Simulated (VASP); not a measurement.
## NbAs2: structure and properties in VASP

What structure and properties does r2SCAN + rVV10 give NbAs2, and how near are they to the measured ones? The steps: relaxing cell and atoms (r2SCAN + rVV10), density, ELF and potential (r2SCAN + rVV10), bands along the symmetry lines (r2SCAN + rVV10), total and projected DOS (r2SCAN + rVV10), vibrations at Γ (r2SCAN + rVV10) and band structure (r2SCAN + rVV10 + SOC). The start is a cell from a database of measured crystal structures.

Calculated with VASP 6.6.1; r2SCAN with rVV10; plane waves and PAW (Nb_sv, As), in the first sound run; inputs show where later runs differ.

The experiments to compare with:

For NbAs2, monoclinic C12/m1 (crystals grown by iodine vapour transport, ground to powder), “Negative Magnetoresistance in Topological Semimetals of Transition-Metal Dipnictides with Nontrivial Z2 Indices” (2016, arxiv:1603.04056) gives, by powder XRD, Rietveld refinement: lattice constant a (a of the conventional monoclinic cell) 9.3556 Å [measurement temperature not stated; uncertainty printed as (0)]; lattice constant c (c of the conventional monoclinic cell) 7.7967 ± 0.0002 Å [measurement temperature not stated].

The database entry behind the starting cell differs from later determinations by our own check (b about 0.4 % long), so it need not match the best structure at ambient conditions.

### 1. Starting point

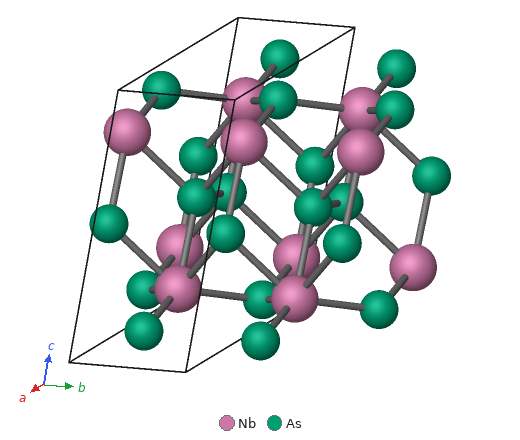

The cell as given, slightly off an axis (niobium pink, arsenic teal). 1×2×1 cells are drawn. This picture shows the conventional cell, with its axes. Some periodic images of atoms are drawn too.

Structure file:

```
Nb As
1.0
     4.68400   -1.69800    0.00000
     4.68400    1.69800    0.00000
    -3.83093    0.00000    6.79326
Nb As
2 4
Direct
  0.15740 0.15740 0.19650
  0.84260 0.84260 0.80350
  0.40590 0.40590 0.10840
  0.59410 0.59410 0.89160
  0.86000 0.86000 0.47200
  0.14000 0.14000 0.52800
```

### 2. Relaxing cell and atoms (r2SCAN + rVV10)

Properties are meant for the cell that this level of theory prefers, so cell and atoms are relaxed first (ISIF = 3) until forces and stress are small; EDIFFG sets the threshold. r2SCAN adds the kinetic-energy density, costs more than a GGA and is run with LASPH. LUSE_VDW switches on a nonlocal correlation term for dispersion.

INCAR reads:

```
SYSTEM = NbAs2
PREC = Accurate
ENCUT = 400
EDIFF = 1E-06
NELM = 100
ISMEAR = 0
SIGMA = 0.05
LREAL = .FALSE.
ALGO = Normal
METAGGA = R2SCAN
LUSE_VDW = .TRUE.
IVDW_NL = 2
BPARAM = 11.95
CPARAM = 0.0093
LASPH = .TRUE.
NBANDS = 29
LORBIT = 11
LWAVE = .FALSE.
LCHARG = .FALSE.
KPAR = 4
IBRION = 2
NSW = 60
ISIF = 3
EDIFFG = -0.01
```

POSCAR reads:

```
NbAs2
1.0
    4.6840000000     -1.6980000000      0.0000000000
    4.6840000000      1.6980000000      0.0000000000
   -3.8309299028      0.0000000000      6.7932596800
Nb As
2 4
Direct
    0.1574000000      0.1574000000      0.1965000000
    0.8426000000      0.8426000000      0.8035000000
    0.4059000000      0.4059000000      0.1084000000
    0.5941000000      0.5941000000      0.8916000000
    0.8600000000      0.8600000000      0.4720000000
    0.1400000000      0.1400000000      0.5280000000
```

KPOINTS reads:

```
Automatic mesh
0
Gamma
6 6 3
0 0 0
```

Potentials, in the order of the species: Nb_sv and As (PBE family, release 64).

On the command line:

```
$ mpirun -np 4 vasp_std
```

Log:

```text
[banner, memory and clock lines left out]
running    4 mpi-ranks, on    1 nodes
 distrk:  each k-point on    1 cores,    4 groups
 distr:  one band on    1 cores,    1 groups

 POSCAR found type information on POSCAR NbAs
 POSCAR found :  2 types and       6 ions
|                                                                             |
|               ----> ADVICE to this user running VASP <----                  |
|                                                                             |
|     You have switched on vdW-DFT.                                           |
|     This routine was written and supplied by Jiri Klimes. We recommend      |
|     that you carefully read and cite the following publications:            |
|       J. Klimes, D.R. Bowler, A. Michelides                                 |
|          J. Phys.: Cond Matt. 22 022201 (2010)                              |
|       J. Klimes, D.R. Bowler, A. Michelides                                 |
|          Phys. Rev. B. 83, 195131 (2011)                                    |
|     and references therein.                                                 |
|                                                                             |

|                                                                             |
|               ----> ADVICE to this user running VASP <----                  |
|                                                                             |
|     You enforced a specific xc type in the INCAR file but a different       |
|     [... a line on the potential file left out ...]
|     I HOPE YOU KNOW WHAT YOU ARE DOING!                                     |
|                                                                             |

 LDA part: xc-table for (None), standard interpolation
 POSCAR, INCAR and KPOINTS ok, starting setup
 FFT: planning ... GRIDC
 FFT: planning ... GRID_SOFT
 FFT: planning ... GRID
 WAVECAR not read
 entering main loop
       N       E                     dE             d eps       ncg     rms          rms(c)
Total rVV10 correction in eV:      0.7555839    53.8616606
Total rVV10 correction in eV:      0.7555839    53.8616606
Total rVV10 correction in eV:      0.7555839    53.8616606
Total rVV10 correction in eV:      0.7555839    53.8616606
DAV:   1     0.264718073236E+03    0.26472E+03   -0.20959E+04  2020   0.127E+03
DAV:   2    -0.958771783535E+02   -0.36060E+03   -0.35007E+03  2592   0.433E+02
DAV:   3    -0.124573790256E+03   -0.28697E+02   -0.28155E+02  3272   0.927E+01
DAV:   4    -0.127586741324E+03   -0.30130E+01   -0.29976E+01  3192   0.258E+01
DAV:   5    -0.127670039923E+03   -0.83299E-01   -0.83205E-01  3015   0.433E+00    0.151E+01
Total rVV10 correction in eV:      0.7371471    53.8616609
Total rVV10 correction in eV:      0.7371471    53.8616609
Total rVV10 correction in eV:      0.7371471    53.8616609
Total rVV10 correction in eV:      0.7371471    53.8616609
DAV:   6    -0.111333596028E+03    0.16336E+02   -0.11217E+01  3312   0.275E+01    0.382E+00
Total rVV10 correction in eV:      0.7351958    53.8616609
Total rVV10 correction in eV:      0.7351958    53.8616609
Total rVV10 correction in eV:      0.7351958    53.8616609
Total rVV10 correction in eV:      0.7351958    53.8616609
DAV:   7    -0.111403732245E+03   -0.70136E-01   -0.42092E-01  2544   0.410E+00    0.233E+00
Total rVV10 correction in eV:      0.7353699    53.8616609
Total rVV10 correction in eV:      0.7353699    53.8616609
Total rVV10 correction in eV:      0.7353699    53.8616609
Total rVV10 correction in eV:      0.7353699    53.8616609
DAV:   8    -0.111435560972E+03   -0.31829E-01   -0.11792E-01  2680   0.252E+00    0.565E-01
Total rVV10 correction in eV:      0.7365591    53.8616609
Total rVV10 correction in eV:      0.7365591    53.8616609
Total rVV10 correction in eV:      0.7365591    53.8616609
Total rVV10 correction in eV:      0.7365591    53.8616609
DAV:   9    -0.111439467010E+03   -0.39060E-02   -0.17548E-02  3459   0.772E-01    0.282E-01
Total rVV10 correction in eV:      0.7371784    53.8616609
Total rVV10 correction in eV:      0.7371784    53.8616609
Total rVV10 correction in eV:      0.7371784    53.8616609
Total rVV10 correction in eV:      0.7371784    53.8616609
DAV:  10    -0.111439942473E+03   -0.47546E-03   -0.15948E-03  2448   0.248E-01    0.125E-01
Total rVV10 correction in eV:      0.7375752    53.8616609
Total rVV10 correction in eV:      0.7375752    53.8616609
Total rVV10 correction in eV:      0.7375752    53.8616609
Total rVV10 correction in eV:      0.7375752    53.8616609
DAV:  11    -0.111440131733E+03   -0.18926E-03   -0.34126E-04  2707   0.134E-01    0.383E-02
Total rVV10 correction in eV:      0.7376504    53.8616609
Total rVV10 correction in eV:      0.7376504    53.8616609
Total rVV10 correction in eV:      0.7376504    53.8616609
Total rVV10 correction in eV:      0.7376504    53.8616609
DAV:  12    -0.111440136503E+03   -0.47697E-05   -0.46109E-05  3432   0.417E-02    0.774E-03
Total rVV10 correction in eV:      0.7376722    53.8616609
Total rVV10 correction in eV:      0.7376722    53.8616609
Total rVV10 correction in eV:      0.7376722    53.8616609
Total rVV10 correction in eV:      0.7376722    53.8616609
DAV:  13    -0.111440137597E+03   -0.10942E-05   -0.48198E-06  2198   0.170E-02    0.326E-03
Total rVV10 correction in eV:      0.7376707    53.8616609
Total rVV10 correction in eV:      0.7376707    53.8616609
Total rVV10 correction in eV:      0.7376707    53.8616609
Total rVV10 correction in eV:      0.7376707    53.8616609
DAV:  14    -0.111440137220E+03    0.37673E-06   -0.49379E-07  1496   0.518E-03
Total rVV10 correction in eV:      0.7376741    53.8616609
Total rVV10 correction in eV:      0.7376741    53.8616609
Total rVV10 correction in eV:      0.7376741    53.8616609
Total rVV10 correction in eV:      0.7376741    53.8616609
Total rVV10 correction in eV:      0.7376729    53.8616609
Total rVV10 correction in eV:      0.7376729    53.8616609
Total rVV10 correction in eV:      0.7376729    53.8616609
Total rVV10 correction in eV:      0.7376729    53.8616609
   1 F= -.11144014E+03 E0= -.11143942E+03  d E =-.111440E+03
 curvature:   0.00 expect dE= 0.000E+00 dE for cont linesearch  0.000E+00
 trial: gam= 0.00000 g(F)=  0.262E-02 g(S)=  0.252E-03 ort = 0.000E+00 (trialstep = 0.100E+01)
 search vector abs. value=  0.287E-02
 bond charge predicted
       N       E                     dE             d eps       ncg     rms          rms(c)
Total rVV10 correction in eV:      0.7380391    53.8616609
Total rVV10 correction in eV:      0.7380391    53.8616609
Total rVV10 correction in eV:      0.7380391    53.8616609
Total rVV10 correction in eV:      0.7380391    53.8616609
DAV:   1    -0.111441577978E+03   -0.14404E-02   -0.12510E-01  2199   0.253E+00    0.162E-01
Total rVV10 correction in eV:      0.7385122    53.8616608
Total rVV10 correction in eV:      0.7385122    53.8616608
Total rVV10 correction in eV:      0.7385122    53.8616608
Total rVV10 correction in eV:      0.7385122    53.8616608
DAV:   2    -0.111442153988E+03   -0.57601E-03   -0.97563E-03  2592   0.696E-01    0.785E-02
Total rVV10 correction in eV:      0.7387307    53.8616608
Total rVV10 correction in eV:      0.7387307    53.8616608
Total rVV10 correction in eV:      0.7387307    53.8616608
Total rVV10 correction in eV:      0.7387307    53.8616608
DAV:   3    -0.111442117009E+03    0.36979E-04   -0.55950E-04  3018   0.170E-01    0.376E-02
Total rVV10 correction in eV:      0.7388367    53.8616608
Total rVV10 correction in eV:      0.7388367    53.8616608
Total rVV10 correction in eV:      0.7388367    53.8616608
Total rVV10 correction in eV:      0.7388367    53.8616608
DAV:   4    -0.111442107125E+03    0.98840E-05   -0.11362E-04  3416   0.562E-02    0.139E-02
Total rVV10 correction in eV:      0.7388675    53.8616608
Total rVV10 correction in eV:      0.7388675    53.8616608
Total rVV10 correction in eV:      0.7388675    53.8616608
Total rVV10 correction in eV:      0.7388675    53.8616608
DAV:   5    -0.111442107370E+03   -0.24568E-06   -0.23352E-05  3511   0.290E-02    0.125E-02
Total rVV10 correction in eV:      0.7388708    53.8616608
Total rVV10 correction in eV:      0.7388708    53.8616608
Total rVV10 correction in eV:      0.7388708    53.8616608
Total rVV10 correction in eV:      0.7388708    53.8616608
DAV:   6    -0.111442106799E+03    0.57088E-06   -0.18064E-06  1664   0.102E-02
Total rVV10 correction in eV:      0.7388953    53.8616608
Total rVV10 correction in eV:      0.7388953    53.8616608
Total rVV10 correction in eV:      0.7388953    53.8616608
Total rVV10 correction in eV:      0.7388953    53.8616608
Total rVV10 correction in eV:      0.7388919    53.8616608
Total rVV10 correction in eV:      0.7388919    53.8616608
Total rVV10 correction in eV:      0.7388919    53.8616608
Total rVV10 correction in eV:      0.7388919    53.8616608
   2 F= -.11144211E+03 E0= -.11144139E+03  d E =-.196958E-02
[...]
3 F= -.11144243E+03 E0= -.11144172E+03  d E =-.229038E-02
[...]
4 F= -.11144272E+03 E0= -.11144208E+03  d E =-.294827E-03
[...]
5 F= -.11144273E+03 E0= -.11144207E+03  d E =-.299454E-03
[...]
6 F= -.11144282E+03 E0= -.11144216E+03  d E =-.937200E-04
[...]
7 F= -.11144283E+03 E0= -.11144217E+03  d E =-.106668E-03
 curvature:  -1.06 expect dE=-0.467E-04 dE for cont linesearch -0.282E-09
 trial: gam= 0.31781 g(F)=  0.387E-04 g(S)=  0.547E-05 ort = 0.205E-06 (trialstep = 0.122E+01)
 search vector abs. value=  0.602E-04
 bond charge predicted
       N       E                     dE             d eps       ncg     rms          rms(c)
Total rVV10 correction in eV:      0.7400863    53.8616607
Total rVV10 correction in eV:      0.7400863    53.8616607
Total rVV10 correction in eV:      0.7400863    53.8616607
Total rVV10 correction in eV:      0.7400863    53.8616607
DAV:   1    -0.111442854266E+03   -0.20636E-04   -0.42706E-03  2138   0.486E-01    0.385E-02
Total rVV10 correction in eV:      0.7401797    53.8616607
Total rVV10 correction in eV:      0.7401797    53.8616607
Total rVV10 correction in eV:      0.7401797    53.8616607
Total rVV10 correction in eV:      0.7401797    53.8616607
DAV:   2    -0.111442862550E+03   -0.82836E-05   -0.35599E-04  2654   0.132E-01    0.180E-02
Total rVV10 correction in eV:      0.7402191    53.8616607
Total rVV10 correction in eV:      0.7402191    53.8616607
Total rVV10 correction in eV:      0.7402191    53.8616607
Total rVV10 correction in eV:      0.7402191    53.8616607
DAV:   3    -0.111442858298E+03    0.42512E-05   -0.19891E-05  2931   0.324E-02    0.795E-03
Total rVV10 correction in eV:      0.7402445    53.8616607
Total rVV10 correction in eV:      0.7402445    53.8616607
Total rVV10 correction in eV:      0.7402445    53.8616607
Total rVV10 correction in eV:      0.7402445    53.8616607
DAV:   4    -0.111442857175E+03    0.11234E-05   -0.59070E-06  2750   0.148E-02    0.310E-03
Total rVV10 correction in eV:      0.7402458    53.8616607
Total rVV10 correction in eV:      0.7402458    53.8616607
Total rVV10 correction in eV:      0.7402458    53.8616607
Total rVV10 correction in eV:      0.7402458    53.8616607
DAV:   5    -0.111442856788E+03    0.38649E-06   -0.59793E-07  1394   0.526E-03
Total rVV10 correction in eV:      0.7402515    53.8616607
Total rVV10 correction in eV:      0.7402515    53.8616607
Total rVV10 correction in eV:      0.7402515    53.8616607
Total rVV10 correction in eV:      0.7402515    53.8616607
Total rVV10 correction in eV:      0.7402497    53.8616607
Total rVV10 correction in eV:      0.7402497    53.8616607
Total rVV10 correction in eV:      0.7402497    53.8616607
Total rVV10 correction in eV:      0.7402497    53.8616607
   8 F= -.11144286E+03 E0= -.11144217E+03  d E =-.230669E-04
 trial-energy change:   -0.000023  1 .order   -0.000025   -0.000054    0.000004
 step:   1.1294(harm=  1.1294)  dis= 0.00107  next Energy=  -111.442859 (dE=-0.250E-04)
 reached required accuracy - stopping structural energy minimisation
```

Run time: 9.9 min. Hardware: 4 MPI ranks of Intel Xeon Platinum 8488C (Sapphire Rapids), shared host; peak memory 1.9 GiB; 39 min of CPU time.

The logs omit lines about the potential files and the build; timing stands in the text.

Parts of OUTCAR (step 2):

```text
ion  position               nearest neighbor table
   1  0.157  0.157  0.197-   5 2.66   5 2.66   6 2.67   3 2.70   3 2.70   3 2.73   4 2.74   4 2.74
                             2 3.04
   2  0.843  0.843  0.803-   6 2.66   6 2.66   5 2.67   4 2.70   4 2.70   4 2.73   3 2.74   3 2.74
                             1 3.04
   3  0.406  0.406  0.108-   1 2.70   1 2.70   1 2.73   2 2.74   2 2.74
   4  0.594  0.594  0.892-   2 2.70   2 2.70   2 2.73   1 2.74   1 2.74
   5  0.860  0.860  0.472-   6 2.44   1 2.66   1 2.66   2 2.67   6 2.86   6 2.86
   6  0.140  0.140  0.528-   5 2.44   2 2.66   2 2.66   1 2.67   5 2.86   5 2.86

  LATTYP: Found a base centered monoclinic cell.
 ALAT       =     9.3680000000
 B/A-ratio  =     0.3625106746
 C/A-ratio  =     0.8325149445
 COS(beta)  =    -0.4912078347

 Subroutine GETGRP returns: Found  4 space group operations
 (whereof  4 operations were pure point group operations)

The static configuration has the point symmetry C_2h.

 Found     34 irreducible k-points:

   k-points           NKPTS =     34   k-points in BZ     NKDIM =     34   number of bands    NBANDS=     29

   dimension x,y,z NGX =    32 NGY =   32 NGZ =   54
   dimension x,y,z NGXF=    64 NGYF=   64 NGZF=  108

   ENCUT  =  400.0 eV  29.40 Ry    5.42 a.u.   8.12  8.12 12.72*2*pi/ulx,y,z

   NELECT =      46.0000    total number of electrons

 k-points in reciprocal lattice and weights: Automatic mesh
   0.00000000  0.00000000  0.00000000       0.009
   0.16666667  0.00000000  0.00000000       0.037
   0.33333333  0.00000000  0.00000000       0.037
   0.50000000  0.00000000  0.00000000       0.019
   0.16666667  0.16666667  0.00000000       0.019
   0.33333333  0.16666667  0.00000000       0.037
   0.50000000  0.16666667  0.00000000       0.037
  -0.33333333  0.16666667 -0.00000000       0.037
  -0.16666667  0.16666667  0.00000000       0.019
[...]
-0.16666667 -0.33333333  0.33333333       0.037
  -0.16666667 -0.16666667  0.33333333       0.019

 average (electrostatic) potential at core
       1 -85.9626       2 -85.9626       3 -50.7326       4 -50.7326       5 -50.9874
       6 -50.9874

 E-fermi :   8.0890

 k-point     1 :       0.0000    0.0000    0.0000
  band No.  band energies     occupation
    ...
     19       6.2208      2.00000
     20       6.2783      2.00000
     21       6.9551      2.00000
     22       7.1349      2.00000
     23       7.8370      2.00000
     24       8.9751      0.00000
     25       9.4930      0.00000
     26      10.0460      0.00000
     27      11.0625      0.00000
     28      11.3223      0.00000
    ...

 k-point     2 :       0.1667    0.0000    0.0000
  band No.  band energies     occupation
    ...
     19       5.8845      2.00000
     20       6.1641      2.00000
     21       6.5245      2.00000
     22       6.7189      2.00000
     23       7.6206      2.00000
     24       9.2318      0.00000
     25       9.3498      0.00000
     26      10.1550      0.00000
     27      10.5809      0.00000
     28      11.1831      0.00000
    ...

 k-point     3 :       0.3333    0.0000    0.0000
  band No.  band energies     occupation
    ...
     19       5.5866      2.00000
     20       6.0889      2.00000
     21       6.2526      2.00000
     22       6.3187      2.00000
     23       6.9561      2.00000
     24       9.4452      0.00000
     25       9.7325      0.00000
     26      10.3202      0.00000
     27      10.6048      0.00000
     28      11.0322      0.00000
    ...

  Total       -0.0312668     -0.0188904     -0.0198335      0.0000000      0.0000000      0.0127229
  in kB       -0.4623783     -0.2793540     -0.2933011      0.0000000      0.0000000      0.1881475
  external PRESSURE =      -0.3450111 kB  Pullay stress =       0.0000000 kB

  energy-cutoff  :      400.00
  volume of cell :      108.34
      direct lattice vectors                 reciprocal lattice vectors
     4.680952337 -1.701137492 -0.006165439     0.106895232 -0.293920981  0.060252666
     4.680952337  1.701137492 -0.006165439     0.106895232  0.293920981  0.060252666
    -3.837369314  0.000000000  6.807939131     0.000193614  0.000000000  0.146996462

 POSITION                                       TOTAL-FORCE (eV/Angst)
 -----------------------------------------------------------------------------------
      0.72020      0.00000      1.33632        -0.000621      0.000000     -0.002913
      4.80434      0.00000      5.45929         0.000621      0.000000      0.002913
      3.38797      0.00000      0.71754        -0.001699      0.000000     -0.002824
      2.13656      0.00000      6.07807         0.001699      0.000000      0.002824
      6.23789      0.00000      3.20000        -0.003418      0.000000     -0.001555
     -0.71336      0.00000      3.59560         0.003418      0.000000      0.001555
 -----------------------------------------------------------------------------------
    total drift:                               -0.000000     -0.000000      0.000000

  FREE ENERGIE OF THE ION-ELECTRON SYSTEM (eV)
  ---------------------------------------------------
  free  energy   TOTEN  =      -111.4428567885 eV

  energy  without entropy=     -111.4414861532  energy(sigma->0) =     -111.44217147

 reached required accuracy - stopping structural energy minimisation

 total charge
# of ion       s       p       d       tot
------------------------------------------
    1        2.154   6.021   2.437  10.613
    2        2.154   6.021   2.437  10.613
    3        1.227   1.562   0.058   2.847
    4        1.227   1.562   0.058   2.847
    5        1.236   1.531   0.065   2.832
    6        1.236   1.531   0.065   2.832
--------------------------------------------------
tot          9.234  18.230   5.121  32.585

[... 3 further parts left out ...]
```

CONTCAR:

```
NbAs2
   1.00000000000000
     4.6809523373867448   -1.7011374915560837   -0.0061654394385057
     4.6809523373867448    1.7011374915560837   -0.0061654394385057
    -3.8373693139382743    0.0000000000000000    6.8079391308149528
  Nb              As
     2     4
Direct
     0.1575027199379792    0.1575027199379792    0.1965739401772566
     0.8424972800620210    0.8424972800620210    0.8034260598227434
     0.4053917788199490    0.4053917788199490    0.1061321496152485
     0.5946082211800511    0.5946082211800511    0.8938678503847514
     0.8596096323322314    0.8596096323322314    0.4715969680593339
     0.1403903676677687    0.1403903676677687    0.5284030319406660
```

This mesh shows a gap, but another run on the same cell finds none, so it misses the points where the bands meet. The PAW data sets were made with PBE, which is usual practice but a small mismatch for other functionals. The run keeps the 4 symmetry operations of its start, so it cannot find a distortion of lower symmetry.

(Part 1 of 7 ends here.)

[Lines on the potential files, build, host, timing and source positions are cut from VASP's logs without a mark.]

[Logs are printed without paths, hosts, clocks, repeated set-up lines and the standing remarks that a program may print on its own settings, such as how far it seeks lower states.]

[Hosts, paths, dates, database ids (printed as entryN), source tags and the programs' standing remarks are cut or masked in the printed files.]

[A measured line is paired with the nearest computed mode of its activity, which favours agreement.]

[In band tables of VASP the shares of atoms and orbitals are scaled to a sum of 1 inside the atoms' spheres.]
